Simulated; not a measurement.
# C₂H₇BS: Born-Oppenheimer dynamics

What does C₂H₇BS do in its first 25 fs with a Nosé-Hoover thermostat, with the temperature set to 500 K?

Computed with an electronic-structure code, Gaussian basis. Level: BLYP/6-31G*.

## Step 1: Structure used throughout

The geometry comes from an earlier relaxation with PBE0-D4 in a triple-zeta def2 set; it is a stationary point, not always the lowest conformer.

SMILES `CBCS`, 11 atoms, charge 0, spin multiplicity 1.

Atoms are counted from 1 here; the program's logs count them from 0.

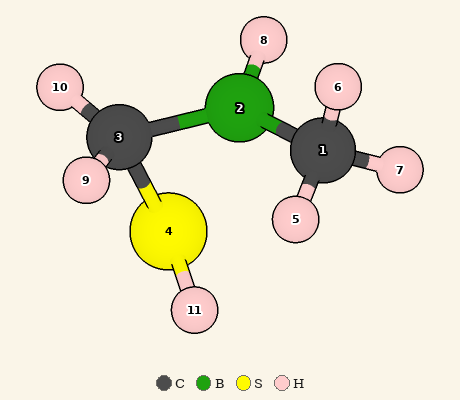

The structure; carbon dark grey, boron green, sulfur yellow, hydrogen pink; atoms are numbered from 1 in the order of the file.

## Step 2: Dynamics

in.yaml reads:

```yaml
crystal:
  periodic: [false, false, false]
  atoms:
    - {symbol: C, position_ang: [-1.198942, 0.715870, -0.257673]}
    - {symbol: B, position_ang: [-0.185756, -0.050317, 0.675179]}
    - {symbol: C, position_ang: [1.337163, -0.120529, 0.358550]}
    - {symbol: S, position_ang: [0.737802, -1.749484, -0.272158]}
    - {symbol: H, position_ang: [-0.817196, 0.912825, -1.265050]}
    - {symbol: H, position_ang: [-1.404359, 1.692976, 0.197873]}
    - {symbol: H, position_ang: [-2.164784, 0.212937, -0.347867]}
    - {symbol: H, position_ang: [-0.530432, -0.452871, 1.752382]}
    - {symbol: H, position_ang: [1.782311, 0.454235, -0.449633]}
    - {symbol: H, position_ang: [2.053327, -0.328961, 1.149013]}
    - {symbol: H, position_ang: [0.456467, -1.343681, -1.520116]}
basis:
  gaussian: {orbitals: "6-31G*"}
hamiltonian: {xc: {name: BLYP}}
md: {timestep: 0.5 fs, n_steps: 50, ensemble: nvt_nose_hoover, temperature: 500, initial_velocities: maxwell_boltzmann, seed: 719}
```

Run with:

```console
$ dft run in.yaml --threads 2 --pin off --events-out ev --progress --plain --max-ram 4352MiB
```

Log:

```text
Functional definition: BLYP
  name "BLYP"
  cite "Becke, Phys. Rev. A 38, 3098 (1988) doi:10.1103/PhysRevA.38.3098"
  cite "Lee, Yang & Parr, Phys. Rev. B 37, 785 (1988) doi:10.1103/PhysRevB.37.785"
  parameter beta = 0.0042
  parameter a = 0.04918
  parameter b = 0.132
  parameter c = 0.2533
  parameter d = 0.349
  exchange = b88_x(beta = beta)
  correlation = lyp_c(a = a, b = b, c = c, d = d)
1001 factors; their error is unknown
mean field evaluation 1: about -13685.9305 eV, gradient 6.7e1 eV
mean field evaluation 2: about -13639.0600 eV, gradient 1.3e2 eV
mean field evaluation 4: about -13696.6177 eV, gradient 1.2e1 eV
mean field evaluation 8: about -13697.0899 eV, gradient 2.0e-1 eV
mean field evaluation 16: about -13697.0225 eV, gradient 2.9e-4 eV
mean field -13697.02249856 eV, -503.3562926468 hartree, gradient 1.4e-5 eV, S^2 0.000000; 0 other end points of the search recorded, 0 dependent functions left out
the calculation of the forces begins
reference -13697.02279079 eV, -503.3563033860 hartree; 20, 20 occupied and 58, 58 virtual orbitals, 1001 factors
md step     0: t =     0.00 fs  T =   500.0 K  F+E_penalty+E_count = -13697.02249856 eV  E_kin = 0.581670 eV  conserved = -13696.44082856 eV  (28 SCF iters)
these checks for a lower state are left out or cut short: starts, cluster_reference, orbital_swaps, neighbouring_geometries, increment
1001 factors; their error is unknown
mean field -13696.99930800 eV, -503.3554404094 hartree, gradient 1.8e-5 eV, S^2 0.000000; 0 other end points of the search recorded, 0 dependent functions left out
the calculation of the forces begins
reference -13696.99959978 eV, -503.3554511322 hartree; 20, 20 occupied and 58, 58 virtual orbitals, 1001 factors
md step     1: t =     0.50 fs  T =   480.5 K  F+E_penalty+E_count = -13696.99930800 eV  E_kin = 0.558957 eV  conserved = -13696.44035147 eV  (29 SCF iters)
these checks for a lower state are left out or cut short: starts, cluster_reference, orbital_swaps, neighbouring_geometries, increment
1001 factors; their error is unknown
mean field evaluation 32: about -13696.9570 eV, gradient 1.8e-5 eV
mean field -13696.95702695 eV, -503.3538866096 hartree, gradient 1.8e-5 eV, S^2 0.000000; 0 other end points of the search recorded, 0 dependent functions left out
the calculation of the forces begins
reference -13696.95731849 eV, -503.3538973232 hartree; 20, 20 occupied and 58, 58 virtual orbitals, 1001 factors
md step     2: t =     1.00 fs  T =   444.9 K  F+E_penalty+E_count = -13696.95702695 eV  E_kin = 0.517528 eV  conserved = -13696.43950041 eV  (30 SCF iters)
[... from here on, the SCF cycles and remarks between the steps are left out ...]
md step     3: t =     1.50 fs  T =   404.4 K  F+E_penalty+E_count = -13696.90899273 eV  E_kin = 0.470420 eV  conserved = -13696.43857801 eV  (30 SCF iters)
md step     4: t =     2.00 fs  T =   370.8 K  F+E_penalty+E_count = -13696.86940151 eV  E_kin = 0.431419 eV  conserved = -13696.43799519 eV  (30 SCF iters)
md step     5: t =     2.50 fs  T =   351.7 K  F+E_penalty+E_count = -13696.84715466 eV  E_kin = 0.409159 eV  conserved = -13696.43802158 eV  (30 SCF iters)
md step     6: t =     3.00 fs  T =   346.7 K  F+E_penalty+E_count = -13696.84188319 eV  E_kin = 0.403339 eV  conserved = -13696.43858865 eV  (31 SCF iters)
md step     7: t =     3.50 fs  T =   348.7 K  F+E_penalty+E_count = -13696.84493087 eV  E_kin = 0.405656 eV  conserved = -13696.43934290 eV  (31 SCF iters)
md step     8: t =     4.00 fs  T =   347.9 K  F+E_penalty+E_count = -13696.84455679 eV  E_kin = 0.404759 eV  conserved = -13696.43989645 eV  (32 SCF iters)
md step     9: t =     4.50 fs  T =   336.9 K  F+E_penalty+E_count = -13696.83180043 eV  E_kin = 0.391895 eV  conserved = -13696.44004026 eV  (31 SCF iters)
md step    10: t =     5.00 fs  T =   313.1 K  F+E_penalty+E_count = -13696.80382628 eV  E_kin = 0.364214 eV  conserved = -13696.43978735 eV  (31 SCF iters)
md step    11: t =     5.50 fs  T =   279.3 K  F+E_penalty+E_count = -13696.76396891 eV  E_kin = 0.324903 eV  conserved = -13696.43928460 eV  (31 SCF iters)
md step    12: t =     6.00 fs  T =   241.7 K  F+E_penalty+E_count = -13696.71963727 eV  E_kin = 0.281193 eV  conserved = -13696.43870791 eV  (31 SCF iters)
md step    13: t =     6.50 fs  T =   207.8 K  F+E_penalty+E_count = -13696.67962939 eV  E_kin = 0.241739 eV  conserved = -13696.43819917 eV  (31 SCF iters)
md step    14: t =     7.00 fs  T =   184.3 K  F+E_penalty+E_count = -13696.65185859 eV  E_kin = 0.214364 eV  conserved = -13696.43784982 eV  (31 SCF iters)
md step    15: t =     7.50 fs  T =   175.8 K  F+E_penalty+E_count = -13696.64182267 eV  E_kin = 0.204518 eV  conserved = -13696.43770819 eV  (32 SCF iters)
md step    16: t =     8.00 fs  T =   184.3 K  F+E_penalty+E_count = -13696.65176103 eV  E_kin = 0.214430 eV  conserved = -13696.43779100 eV  (31 SCF iters)
md step    17: t =     8.50 fs  T =   208.7 K  F+E_penalty+E_count = -13696.68034378 eV  E_kin = 0.242781 eV  conserved = -13696.43809097 eV  (31 SCF iters)
md step    18: t =     9.00 fs  T =   244.8 K  F+E_penalty+E_count = -13696.72279550 eV  E_kin = 0.284836 eV  conserved = -13696.43857439 eV  (29 SCF iters)
md step    19: t =     9.50 fs  T =   286.3 K  F+E_penalty+E_count = -13696.77148265 eV  E_kin = 0.333035 eV  conserved = -13696.43917165 eV  (32 SCF iters)
md step    20: t =    10.00 fs  T =   325.1 K  F+E_penalty+E_count = -13696.81708934 eV  E_kin = 0.378179 eV  conserved = -13696.43976767 eV  (32 SCF iters)
md step    21: t =    10.50 fs  T =   353.5 K  F+E_penalty+E_count = -13696.85049116 eV  E_kin = 0.411298 eV  conserved = -13696.44020531 eV  (31 SCF iters)
md step    22: t =    11.00 fs  T =   366.2 K  F+E_penalty+E_count = -13696.86521029 eV  E_kin = 0.426070 eV  conserved = -13696.44032286 eV  (32 SCF iters)
md step    23: t =    11.50 fs  T =   362.0 K  F+E_penalty+E_count = -13696.85983863 eV  E_kin = 0.421170 eV  conserved = -13696.44003044 eV  (31 SCF iters)
md step    24: t =    12.00 fs  T =   345.0 K  F+E_penalty+E_count = -13696.83925220 eV  E_kin = 0.401390 eV  conserved = -13696.43940240 eV  (31 SCF iters)
md step    25: t =    12.50 fs  T =   323.5 K  F+E_penalty+E_count = -13696.81332224 eV  E_kin = 0.376336 eV  conserved = -13696.43870205 eV  (31 SCF iters)
md step    26: t =    13.00 fs  T =   306.4 K  F+E_penalty+E_count = -13696.79285827 eV  E_kin = 0.356474 eV  conserved = -13696.43827248 eV  (29 SCF iters)
md step    27: t =    13.50 fs  T =   299.3 K  F+E_penalty+E_count = -13696.78448736 eV  E_kin = 0.348224 eV  conserved = -13696.43832372 eV  (31 SCF iters)
md step    28: t =    14.00 fs  T =   301.7 K  F+E_penalty+E_count = -13696.78754457 eV  E_kin = 0.350994 eV  conserved = -13696.43878826 eV  (31 SCF iters)
md step    29: t =    14.50 fs  T =   307.8 K  F+E_penalty+E_count = -13696.79502931 eV  E_kin = 0.358074 eV  conserved = -13696.43938081 eV  (31 SCF iters)
md step    30: t =    15.00 fs  T =   310.0 K  F+E_penalty+E_count = -13696.79779780 eV  E_kin = 0.360621 eV  conserved = -13696.43979982 eV  (32 SCF iters)
md step    31: t =    15.50 fs  T =   302.6 K  F+E_penalty+E_count = -13696.78910921 eV  E_kin = 0.352043 eV  conserved = -13696.43989182 eV  (31 SCF iters)
md step    32: t =    16.00 fs  T =   284.1 K  F+E_penalty+E_count = -13696.76709790 eV  E_kin = 0.330449 eV  conserved = -13696.43967497 eV  (31 SCF iters)
md step    33: t =    16.50 fs  T =   256.7 K  F+E_penalty+E_count = -13696.73468788 eV  E_kin = 0.298639 eV  conserved = -13696.43926722 eV  (32 SCF iters)
md step    34: t =    17.00 fs  T =   225.6 K  F+E_penalty+E_count = -13696.69791399 eV  E_kin = 0.262507 eV  conserved = -13696.43880336 eV  (32 SCF iters)
md step    35: t =    17.50 fs  T =   196.9 K  F+E_penalty+E_count = -13696.66386471 eV  E_kin = 0.229034 eV  conserved = -13696.43838976 eV  (31 SCF iters)
md step    36: t =    18.00 fs  T =   175.9 K  F+E_penalty+E_count = -13696.63898308 eV  E_kin = 0.204599 eV  conserved = -13696.43809382 eV  (29 SCF iters)
md step    37: t =    18.50 fs  T =   166.6 K  F+E_penalty+E_count = -13696.62794034 eV  E_kin = 0.193844 eV  conserved = -13696.43795071 eV  (29 SCF iters)
md step    38: t =    19.00 fs  T =   171.1 K  F+E_penalty+E_count = -13696.63301040 eV  E_kin = 0.199039 eV  conserved = -13696.43797546 eV  (32 SCF iters)
md step    39: t =    19.50 fs  T =   188.9 K  F+E_penalty+E_count = -13696.65380164 eV  E_kin = 0.219805 eV  conserved = -13696.43816735 eV  (32 SCF iters)
md step    40: t =    20.00 fs  T =   217.6 K  F+E_penalty+E_count = -13696.68727243 eV  E_kin = 0.253130 eV  conserved = -13696.43850896 eV  (32 SCF iters)
md step    41: t =    20.50 fs  T =   252.5 K  F+E_penalty+E_count = -13696.72805042 eV  E_kin = 0.293693 eV  conserved = -13696.43895817 eV  (32 SCF iters)
md step    42: t =    21.00 fs  T =   287.6 K  F+E_penalty+E_count = -13696.76916547 eV  E_kin = 0.334604 eV  conserved = -13696.43943829 eV  (31 SCF iters)
md step    43: t =    21.50 fs  T =   316.9 K  F+E_penalty+E_count = -13696.80332086 eV  E_kin = 0.368680 eV  conserved = -13696.43983565 eV  (31 SCF iters)
md step    44: t =    22.00 fs  T =   335.4 K  F+E_penalty+E_count = -13696.82469213 eV  E_kin = 0.390217 eV  conserved = -13696.44001987 eV  (31 SCF iters)
md step    45: t =    22.50 fs  T =   341.2 K  F+E_penalty+E_count = -13696.83089671 eV  E_kin = 0.396915 eV  conserved = -13696.43989700 eV  (31 SCF iters)
md step    46: t =    23.00 fs  T =   336.2 K  F+E_penalty+E_count = -13696.82430917 eV  E_kin = 0.391120 eV  conserved = -13696.43948170 eV  (32 SCF iters)
md step    47: t =    23.50 fs  T =   326.1 K  F+E_penalty+E_count = -13696.81167089 eV  E_kin = 0.379399 eV  conserved = -13696.43893980 eV  (31 SCF iters)
md step    48: t =    24.00 fs  T =   318.0 K  F+E_penalty+E_count = -13696.80145723 eV  E_kin = 0.369958 eV  conserved = -13696.43853901 eV  (31 SCF iters)
md step    49: t =    24.50 fs  T =   317.0 K  F+E_penalty+E_count = -13696.79981971 eV  E_kin = 0.368731 eV  conserved = -13696.43850236 eV  (31 SCF iters)
these checks for a lower state are left out or cut short: starts, cluster_reference, orbital_swaps, neighbouring_geometries, increment
1001 factors; their error is unknown
mean field -13696.80727673 eV, -503.3483833906 hartree, gradient 2.2e-5 eV, S^2 0.000000; 0 other end points of the search recorded, 0 dependent functions left out
the calculation of the forces begins
reference -13696.80757162 eV, -503.3483942272 hartree; 20, 20 occupied and 58, 58 virtual orbitals, 1001 factors
1001 factors; their error is unknown
mean field evaluation 416: about -13696.8541 eV, gradient 2.5e0 eV
mean field -13696.80727673 eV, -503.3483833906 hartree, gradient 2.4e-5 eV, S^2 0.000000; 1 other end points of the search recorded, 0 dependent functions left out
the calculation of the forces begins
reference -13696.80757162 eV, -503.3483942272 hartree; 20, 20 occupied and 58, 58 virtual orbitals, 1001 factors
md step    50: t =    25.00 fs  T =   323.4 K  F+E_penalty+E_count = -13696.80727673 eV  E_kin = 0.376216 eV  conserved = -13696.43885904 eV  (29 SCF iters)
Total energy: -13696.80757162 eV, -503.3483942272 hartree
Atom 0 at    -1.232527     0.724368    -0.267474 Å, force    -0.679959    -0.755879     1.622160 eV/Å
Atom 1 at    -0.159694     0.061288     0.699202 Å, force    -0.058107    -0.426355    -0.176350 eV/Å
Atom 2 at     1.403149    -0.011358     0.404304 Å, force    -1.762765    -2.033561     1.235452 eV/Å
Atom 3 at     0.725293    -1.829778    -0.300466 Å, force     0.513789     1.003513     0.280847 eV/Å
Atom 4 at    -0.825487     1.171207    -1.127110 Å, force     0.542964     0.596099    -1.818698 eV/Å
Atom 5 at    -1.727561     1.530367     0.285340 Å, force    -0.117009     0.387038     0.286160 eV/Å
Atom 6 at    -2.073905     0.030414    -0.494151 Å, force     0.367953     0.128550    -0.193906 eV/Å
Atom 7 at    -0.595669    -0.424480     1.718779 Å, force     0.355941     0.230699     0.115773 eV/Å
Atom 8 at     1.921358     0.467815    -0.386715 Å, force     0.643715     0.613874    -0.929895 eV/Å
Atom 9 at     2.031279    -0.376728     1.228384 Å, force     0.239635     0.354272    -0.113195 eV/Å
Atom 10 at     0.377591    -1.296315    -1.493616 Å, force    -0.046158    -0.098250    -0.308348 eV/Å
Dipole moment:     0.194064     0.142135    -0.232337 e Å
```

It took 77 s on 2 threads of Arm Neoverse V1, shared host.

## Step 3: The trajectory

Every 4 steps, with energies from the start:

```tsv
time (fs)	T (K)	potential (meV)	conserved (meV)	C3–S4 (Å)
0.0	500	0.0	0.00	1.847
2.0	371	153.1	2.83	1.874
4.0	348	177.9	0.93	1.901
6.0	242	302.9	2.12	1.927
8.0	184	370.7	3.04	1.954
10.0	325	205.4	1.06	1.981
12.0	345	183.2	1.43	2.005
14.0	302	235.0	2.04	2.025
16.0	284	255.4	1.15	2.040
18.0	176	383.5	2.74	2.053
20.0	218	335.2	2.32	2.062
22.0	335	197.8	0.81	2.068
24.0	318	221.0	2.29	2.068
```

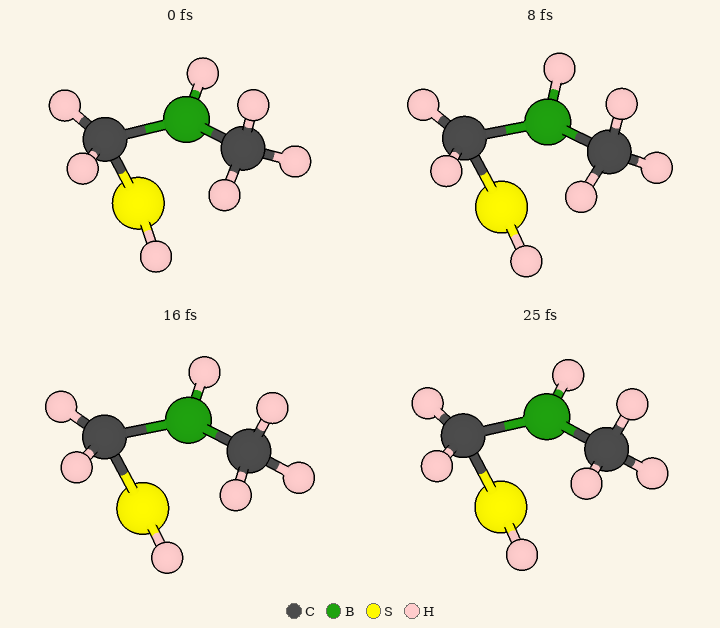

Four frames; sticks are those of the first frame.

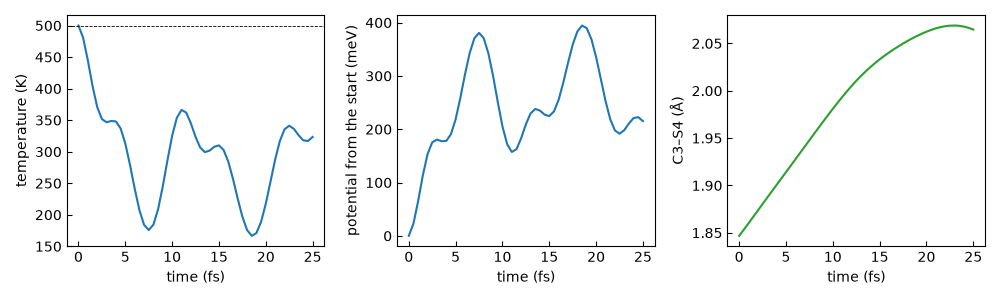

Temperature (the set value dashed), potential energy and the bond that swings most.

Positions (Å) and forces (eV/Å) at 25.0 fs:

```xyz
11

C    -1.233    0.724   -0.267   -0.680   -0.756    1.622
B    -0.160    0.061    0.699   -0.058   -0.426   -0.176
C     1.403   -0.011    0.404   -1.763   -2.034    1.235
S     0.725   -1.830   -0.300    0.514    1.004    0.281
H    -0.825    1.171   -1.127    0.543    0.596   -1.819
H    -1.728    1.530    0.285   -0.117    0.387    0.286
H    -2.074    0.030   -0.494    0.368    0.129   -0.194
H    -0.596   -0.424    1.719    0.356    0.231    0.116
H     1.921    0.468   -0.387    0.644    0.614   -0.930
H     2.031   -0.377    1.228    0.240    0.354   -0.113
H     0.378   -1.296   -1.494   -0.046   -0.098   -0.308
```

## Step 4: Outcome

```
                              quantity                          value
                                length             50 steps of 0.5 fs
     temperature, first and last frame                     500, 323 K
              temperature, second half  mean 277 K, from 167 to 341 K
                swing of the potential                        395 meV
largest change of the conserved energy                       3.12 meV
                        range of C3–S4               1.847 to 2.069 Å
```

**Reading.** From 500 K at the start the temperature swings between 167 and 500 K: with 11 atoms it has no steady value yet; starting near a minimum, about half of the kinetic energy flows into the potential. The conserved energy moves by 3.12 meV, 0.8 % of the potential's swing, so the step is short enough for this stretch. C3–S4 swings most, by 0.22 Å; no bond breaks. A run of 25 fs gives no averages.
